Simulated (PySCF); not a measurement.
C4H8O2: energy and gradient calculation

C4H8O2 (1,3-dioxane), SMILES C1COCOC1, computed with PBE0/def2-SVP, RKS (PySCF 2.14.0).

The geometry comes from this level: PBE0-D4/def2-TZVP.

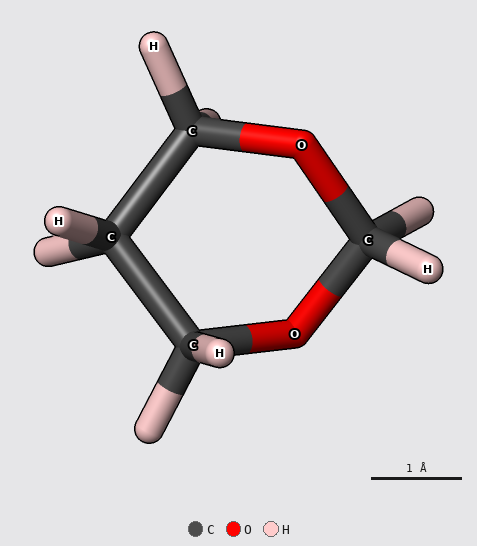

The structure as given in the input (stick view, seen at a tilt). Bond lengths as drawn: C–C 1.53 Å, C–H 1.09 to 1.10 Å and C–O 1.40 to 1.42 Å.

### Input file (job.py)
```python
from pyscf import gto, dft

system = gto.M(
    atom='''
C        0.060400       1.228640       0.317060
C       -0.651140       0.640970      -0.900610
O        0.042140      -0.514640      -1.332870
C       -0.076310      -1.551910      -0.400450
O       -0.120960      -1.087780       0.919380
C        0.685800       0.063530       1.082380
H       -0.655940       1.769700       0.940910
H        0.838050       1.935200       0.015200
H       -0.662310       1.330640      -1.744760
H       -1.690430       0.386110      -0.655670
H       -1.006190      -2.118260      -0.548170
H        0.793780      -2.201970      -0.566610
H        0.740390       0.255580       2.154050
H        1.702720      -0.135820       0.720160
''',
    basis='def2-svp',
    verbose=4,
    max_memory=1860,
    spin=0,
)

calc0 = dft.RKS(system)
calc0.xc = 'pbe0'
calc0.grids.level = 5
calc0.conv_tol = 1e-10
calc0.kernel()
if not calc0.converged:
    calc0 = calc0.newton().run(calc0.mo_coeff, calc0.mo_occ)

e_tot = calc0.e_tot
print('E = %.10f Eh' % e_tot)
grad = calc0.nuc_grad_method().kernel()
dip = calc0.dip_moment()
pop, q = calc0.mulliken_pop()
```

Launch command:
```bash
OMP_NUM_THREADS=1 python job.py
```

### Log
```
PySCF version 2.14.0

[INPUT] num. atoms = 14
[INPUT] num. electrons = 48
[INPUT] charge = 0
[INPUT] spin (= nelec alpha-beta = 2S) = 0
[INPUT] symmetry False subgroup None
[INPUT] Mole.unit = angstrom
[INPUT] Symbol           X                Y                Z      unit          X                Y                Z       unit  Magmom
[INPUT]  1 C      0.060400000000   1.228640000000   0.317060000000 AA    0.114139457924   2.321793105686   0.599156565055 Bohr   0.0
[INPUT]  2 C     -0.651140000000   0.640970000000  -0.900610000000 AA   -1.230476268749   1.211257754062  -1.701906245045 Bohr   0.0
[INPUT]  3 O      0.042140000000  -0.514640000000  -1.332870000000 AA    0.079633058889  -0.972528652746  -2.518759259649 Bohr   0.0
[INPUT]  4 C     -0.076310000000  -1.551910000000  -0.400450000000 AA   -0.144205000566  -2.932684869974  -0.756740826582 Bohr   0.0
[INPUT]  5 O     -0.120960000000  -1.087780000000   0.919380000000 AA   -0.228581272027  -2.055606283779   1.737376404403 Bohr   0.0
[INPUT]  6 C      0.685800000000   0.063530000000   1.082380000000 AA    1.295974176227   0.120054300694   2.045401762707 Bohr   0.0
[INPUT]  7 H     -0.655940000000   1.769700000000   0.940910000000 AA   -1.239546954147   3.344248322643   1.778062207865 Bohr   0.0
[INPUT]  8 H      0.838050000000   1.935200000000   0.015200000000 AA    1.583684978692   3.656997996258   0.028723837093 Bohr   0.0
[INPUT]  9 H     -0.662310000000   1.330640000000  -1.744760000000 AA   -1.251584509561   2.514545170391  -3.297118553096 Bohr   0.0
[INPUT] 10 H     -1.690430000000   0.386110000000  -0.655670000000 AA   -3.194449732749   0.729642153956  -1.239036728094 Bohr   0.0
[INPUT] 11 H     -1.006190000000  -2.118260000000  -0.548170000000 AA   -1.901423529276  -4.002931260621  -1.035891169703 Bohr   0.0
[INPUT] 12 H      0.793780000000  -2.201970000000  -0.566610000000 AA    1.500026803157  -4.161120234509  -1.070737719440 Bohr   0.0
[INPUT] 13 H      0.740390000000   0.255580000000   2.154050000000 AA    1.399134325367   0.482976202916   4.070564558619 Bohr   0.0
[INPUT] 14 H      1.702720000000  -0.135820000000   0.720160000000 AA    3.217674466819  -0.256662602238   1.360905165867 Bohr   0.0

nuclear repulsion = 267.248484423396
number of shells = 60
number of NR pGTOs = 200
number of NR cGTOs = 124
basis = def2-svp
ecp = {}

******** <class 'pyscf.dft.rks.RKS'> ********
method = RKS
initial guess = minao
damping factor = 0
level_shift factor = 0
DIIS = <class 'pyscf.scf.diis.CDIIS'>
diis_start_cycle = 1
diis_space = 8
diis_damp = 0
SCF conv_tol = 1e-10
SCF conv_tol_grad = None
SCF max_cycles = 50
direct_scf = True
direct_scf_tol = 1e-13
XC library pyscf.dft.libxc version 7.0.0
    S. Lehtola, C. Steigemann, M. J.T. Oliveira, and M. A.L. Marques.,  SoftwareX 7, 1–5 (2018)
XC functionals = pbe0
radial grids:
    Treutler-Ahlrichs [JCP 102, 346 (1995); DOI:10.1063/1.469408] (M4) radial grids

becke partition: Becke, JCP 88, 2547 (1988); DOI:10.1063/1.454033
pruning grids: <function nwchem_prune>
grids dens level: 5
symmetrized grids: False
atomic radii adjust function: <function treutler_atomic_radii_adjust>
small_rho_cutoff = 0
Set gradient conv threshold to 1e-05
Initial guess from minao.
tot grids = 446192
init E= -307.847634683057
  HOMO = -0.31973627423395  LUMO = 0.0216098925269774  gap/eV = 9.28850
cycle= 1 E= -306.993517845233  delta_E= 0.854  |g|= 0.699  |ddm|= 3.79
  HOMO = -0.170840913893593  LUMO = 0.0790848707710121  gap/eV = 6.80083
cycle= 2 E= -306.924130885763  delta_E= 0.0694  |g|= 0.935  |ddm|= 1.46
  HOMO = -0.26133798238802  LUMO = 0.0732042303142513  gap/eV = 9.10336
cycle= 3 E= -307.084705648139  delta_E= -0.161  |g|= 0.0621  |ddm|= 0.888
  HOMO = -0.261468474241292  LUMO = 0.0705466893393618  gap/eV = 9.03459
cycle= 4 E= -307.085357362917  delta_E= -0.000652  |g|= 0.023  |ddm|= 0.0656
  HOMO = -0.261496425678006  LUMO = 0.0716170462665864  gap/eV = 9.06448
cycle= 5 E= -307.085481257821  delta_E= -0.000124  |g|= 0.00624  |ddm|= 0.0279
  HOMO = -0.261622939188269  LUMO = 0.0714009115014358  gap/eV = 9.06204
cycle= 6 E= -307.085490220709  delta_E= -8.96e-06  |g|= 0.00056  |ddm|= 0.00612
  HOMO = -0.261598489456656  LUMO = 0.0714135931694475  gap/eV = 9.06172
cycle= 7 E= -307.085490281493  delta_E= -6.08e-08  |g|= 0.000241  |ddm|= 0.000747
  HOMO = -0.261601105682939  LUMO = 0.0714085479833066  gap/eV = 9.06165
cycle= 8 E= -307.085490294937  delta_E= -1.34e-08  |g|= 4.41e-05  |ddm|= 0.000245
  HOMO = -0.261600971806079  LUMO = 0.0714105885577685  gap/eV = 9.06171
cycle= 9 E= -307.085490295416  delta_E= -4.78e-10  |g|= 3.31e-06  |ddm|= 5.86e-05
  HOMO = -0.261600635770368  LUMO = 0.0714104532714526  gap/eV = 9.06169
cycle= 10 E= -307.085490295421  delta_E= -4.77e-12  |g|= 1.29e-06  |ddm|= 6.48e-06
  HOMO = -0.261600906315591  LUMO = 0.07141043702052  gap/eV = 9.06170
```

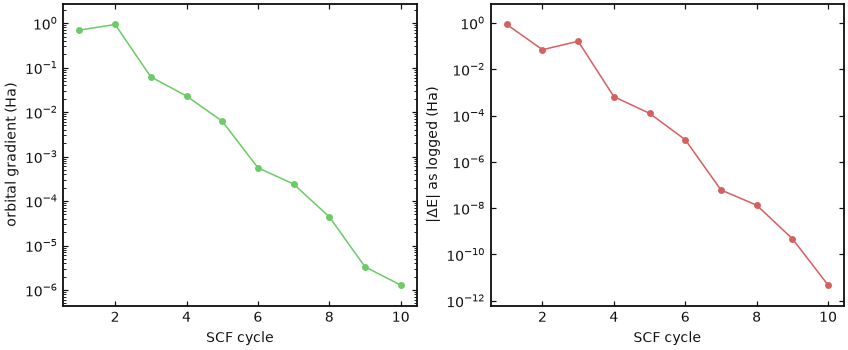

Convergence of the self-consistent field: orbital gradient and size of the energy change against the SCF cycle. The residual falls almost steadily, with no more than small rises.

```
Extra cycle  E= -307.085490295418  delta_E= 2.27e-12  |g|= 1.36e-06  |ddm|= 3.05e-06
converged SCF energy = -307.085490295418
E = -307.0854902954 Eh

******** <class 'pyscf.grad.rks.Gradients'> for <class 'pyscf.dft.rks.RKS'> ********
unit = Eh/Bohr
grid_response = False
--------------- RKS gradients ---------------
         x                y                z
0 C     0.0001857808     0.0038272926     0.0009916300
1 C    -0.0064580661     0.0055384195     0.0001270394
2 O     0.0018371524    -0.0004834259    -0.0040300480
3 C    -0.0003835888    -0.0078688918    -0.0020308128
4 O    -0.0019715523    -0.0021940270     0.0033398125
5 C     0.0069470734     0.0042990241     0.0024135100
6 H     0.0034787743    -0.0030406241    -0.0030731606
7 H    -0.0038134511    -0.0038108254     0.0013050610
8 H     0.0006008154    -0.0040289658     0.0043517043
9 H     0.0055825823     0.0006814410    -0.0011935308
10 H     0.0045028608     0.0037767231     0.0008753400
11 H    -0.0041159504     0.0041276164     0.0011637562
12 H    -0.0008677021    -0.0013546535    -0.0057458534
13 H    -0.0055241409     0.0005294145     0.0015055497
----------------------------------------------
Dipole moment(X, Y, Z, Debye):  0.05442,  1.10534,  0.28525
 ** Mulliken pop  **
pop of  0 C 1s            1.98530
pop of  0 C 2s            0.91431
pop of  0 C 3s            0.12866
pop of  0 C 2px           0.71170
pop of  0 C 2py           0.71099
pop of  0 C 2pz           0.70399
pop of  0 C 3px           0.29718
pop of  0 C 3py           0.31460
pop of  0 C 3pz           0.28554
pop of  0 C 3dxy          0.00994
pop of  0 C 3dyz          0.00736
pop of  0 C 3dz^2         0.00606
pop of  0 C 3dxz          0.00695
pop of  0 C 3dx2-y2       0.00285
pop of  1 C 1s            1.98539
pop of  1 C 2s            0.91622
pop of  1 C 3s            0.10041
pop of  1 C 2px           0.69724
pop of  1 C 2py           0.63377
pop of  1 C 2pz           0.72703
pop of  1 C 3px           0.26224
pop of  1 C 3py           0.19150
pop of  1 C 3pz           0.27450
pop of  1 C 3dxy          0.01364
pop of  1 C 3dyz          0.01656
pop of  1 C 3dz^2         0.00995
pop of  1 C 3dxz          0.00747
pop of  1 C 3dx2-y2       0.01507
pop of  2 O 1s            1.98869
pop of  2 O 2s            1.07788
pop of  2 O 3s            0.72229
pop of  2 O 2px           1.06223
pop of  2 O 2py           0.82105
pop of  2 O 2pz           0.98467
pop of  2 O 3px           0.67912
pop of  2 O 3py           0.44677
pop of  2 O 3pz           0.63323
pop of  2 O 3dxy          0.00368
pop of  2 O 3dyz          0.00568
pop of  2 O 3dz^2         0.00281
pop of  2 O 3dxz          0.00254
pop of  2 O 3dx2-y2       0.00206
pop of  3 C 1s            1.98545
pop of  3 C 2s            0.92691
pop of  3 C 3s            0.04192
pop of  3 C 2px           0.77271
pop of  3 C 2py           0.65818
pop of  3 C 2pz           0.57452
pop of  3 C 3px           0.26828
pop of  3 C 3py           0.18528
pop of  3 C 3pz           0.10617
pop of  3 C 3dxy          0.01866
pop of  3 C 3dyz          0.02683
pop of  3 C 3dz^2         0.02894
pop of  3 C 3dxz          0.01314
pop of  3 C 3dx2-y2       0.00809
pop of  4 O 1s            1.98869
pop of  4 O 2s            1.07788
pop of  4 O 3s            0.72230
pop of  4 O 2px           1.04189
pop of  4 O 2py           0.93020
pop of  4 O 2pz           0.89587
pop of  4 O 3px           0.66124
pop of  4 O 3py           0.56289
pop of  4 O 3pz           0.53498
pop of  4 O 3dxy          0.00378
pop of  4 O 3dyz          0.00266
pop of  4 O 3dz^2         0.00591
pop of  4 O 3dxz          0.00254
pop of  4 O 3dx2-y2       0.00187
pop of  5 C 1s            1.98539
pop of  5 C 2s            0.91622
pop of  5 C 3s            0.10041
pop of  5 C 2px           0.68388
pop of  5 C 2py           0.62769
pop of  5 C 2pz           0.74648
pop of  5 C 3px           0.25098
pop of  5 C 3py           0.17351
pop of  5 C 3pz           0.30375
pop of  5 C 3dxy          0.01675
pop of  5 C 3dyz          0.00984
pop of  5 C 3dz^2         0.01275
pop of  5 C 3dxz          0.00571
pop of  5 C 3dx2-y2       0.01763
pop of  6 H 1s            0.74806
pop of  6 H 2s            0.18880
pop of  6 H 2px           0.00870
pop of  6 H 2py           0.00682
pop of  6 H 2pz           0.00757
pop of  7 H 1s            0.74806
pop of  7 H 2s            0.18881
pop of  7 H 2px           0.00945
pop of  7 H 2py           0.00858
pop of  7 H 2pz           0.00506
pop of  8 H 1s            0.75492
pop of  8 H 2s            0.18086
pop of  8 H 2px           0.00410
pop of  8 H 2py           0.00708
pop of  8 H 2pz           0.01050
pop of  9 H 1s            0.75730
pop of  9 H 2s            0.19102
pop of  9 H 2px           0.01343
pop of  9 H 2py           0.00346
pop of  9 H 2pz           0.00496
pop of  10 H 1s           0.76306
pop of  10 H 2s           0.19508
pop of  10 H 2px          0.01221
pop of  10 H 2py          0.00598
pop of  10 H 2pz          0.00213
pop of  11 H 1s           0.76306
pop of  11 H 2s           0.19508
pop of  11 H 2px          0.01119
pop of  11 H 2py          0.00675
pop of  11 H 2pz          0.00237
pop of  12 H 1s           0.75492
pop of  12 H 2s           0.18086
pop of  12 H 2px          0.00392
pop of  12 H 2py          0.00306
pop of  12 H 2pz          0.01470
pop of  13 H 1s           0.75730
pop of  13 H 2s           0.19102
pop of  13 H 2px          0.01292
pop of  13 H 2py          0.00322
pop of  13 H 2pz          0.00570
 ** Mulliken atomic charges  **
charge of    0C =     -0.08543
charge of    1C =      0.14901
charge of    2O =     -0.43269
charge of    3C =      0.38490
charge of    4O =     -0.43269
charge of    5C =      0.14900
charge of    6H =      0.04004
charge of    7H =      0.04004
charge of    8H =      0.04253
charge of    9H =      0.02984
charge of   10H =      0.02155
charge of   11H =      0.02154
charge of   12H =      0.04253
charge of   13H =      0.02984
```

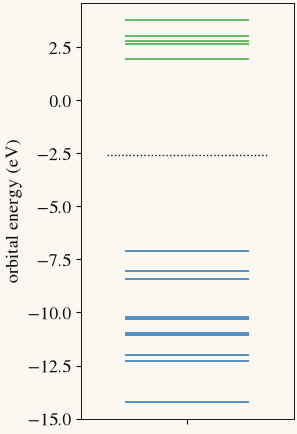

Orbital energies near the frontier; the dotted line parts filled from empty levels, and levels within 0.02 eV of each other stand side by side. Highest filled −7.12 eV, lowest empty 1.94 eV, 9.06 eV apart.

### Results in brief

| quantity | value |
| --- | --- |
| outcome | converged |
| total energy | −307.085490 hartree |
| basis functions | 124 |
| largest force | 0.438 eV/Å |
| HOMO | −7.12 eV |
| LUMO | 1.94 eV |
| dipole moment | 1.14 D |
| hardware | 1 thread of Arm Neoverse V2, 24 GiB of memory available, shared host |
| wall time | 64 s |
| peak memory | 1.3 GiB |
